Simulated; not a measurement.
# Ba on the Sc site in ScF₃: how the atoms around it move

Ba on the Sc site in ScF₃, a crystal with space group R3̄c: neutral, in a supercell of 64 atoms whose total spin moment was set to 1 μB. The atoms were relaxed with PBEsol.

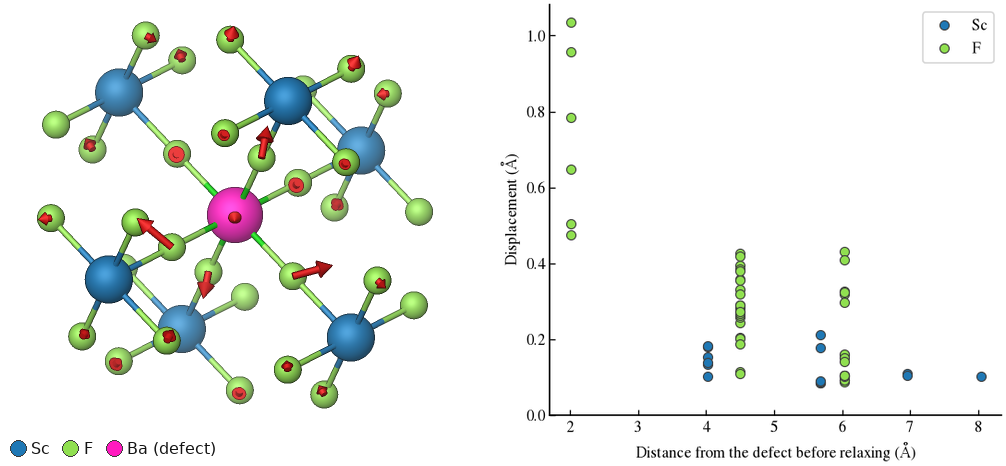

Left: the surroundings of the defect before relaxing, with arrows that show the displacements. Right: how far each other atom moves.

The nearest neighbours of the Ba atom are six F. Their distance from it grows from 2.01 to 2.45 Å on average. Most of their motion is sideways. Ba itself leaves the site's centre by 0.33 Å. The largest displacement of another atom is 1.03 Å; beyond 5.7 Å, half the shortest distance between a defect and its periodic image, no atom moves by more than 0.44 Å.

Cost of the run (relaxation of atoms, PBEsol, spin-polarised, BaSc15F48, 64 atoms, k-mesh 1×1×1, cutoff 420 eV): 4.8 min of wall time on 4 threads of Arm Neoverse V2, shared host.
